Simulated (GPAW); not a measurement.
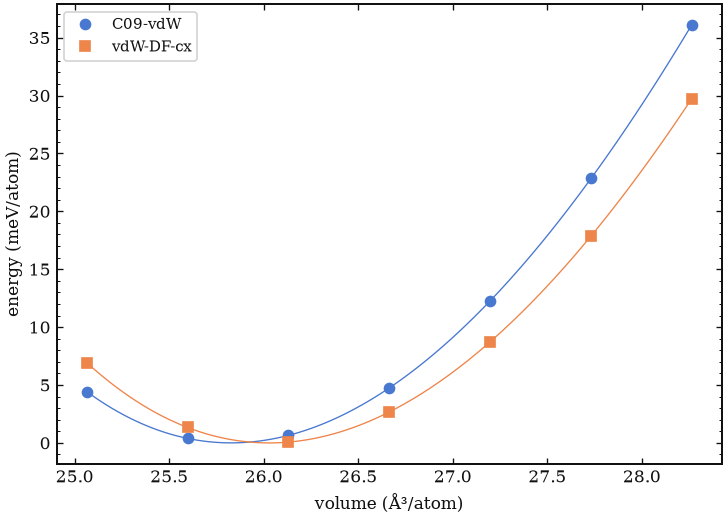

The picture above shows the energy against volume, with one curve for each functional, for PbS (space group Cmcm).

How it was computed, with GPAW 26.7.0: PAW DFT in plane waves, on a grid or in atomic orbitals, no spin polarisation; energies at scaled volumes of the given cell, shape and fractions fixed, counted from the fit's minimum, third-order Birch-Murnaghan fit. All runs: no spin polarisation.

k mesh 4×4×4; occupations Fermi–Dirac; smearing width 0.05 eV; potentials GPAW PAW data sets (gpaw data 1.2.1); wave cutoff 600 eV.

Order the curves by fitted equilibrium volume, smallest first.

Answer. C09-vdW 25.827, vdW-DF-cx 26.029 Å³/atom.

Order the curves by fitted bulk modulus, smallest first.

Answer. vdW-DF-cx 57.9, C09-vdW 59.5 GPa.

Note: coarse k mesh; spin-orbit coupling left out, heavy elements; shape and atomic fractions are frozen while scaling, which makes layered, chain and framework solids too stiff.

The computed values:

C09-vdW:
| volume (Å³/atom) | energy (meV/atom) |
| --- | --- |
| 25.06 | 4.42 |
| 25.60 | 0.41 |
| 26.13 | 0.64 |
| 26.66 | 4.74 |
| 27.20 | 12.24 |
| 27.73 | 22.85 |
| 28.26 | 36.08 |

vdW-DF-cx:
| volume (Å³/atom) | energy (meV/atom) |
| --- | --- |
| 25.06 | 6.93 |
| 25.60 | 1.36 |
| 26.13 | 0.06 |
| 26.66 | 2.66 |
| 27.20 | 8.70 |
| 27.73 | 17.88 |
| 28.26 | 29.70 |

Wall times with 4 atoms in the input: vdW-DF-cx equation of state, 5.2 min on one thread of Intel Xeon Platinum 8375C (Ice Lake); C09-vdW equation of state, 7 min on one thread of Arm Neoverse V2. This isn't a like-for-like benchmark. The hosts were shared, so the times are rough.
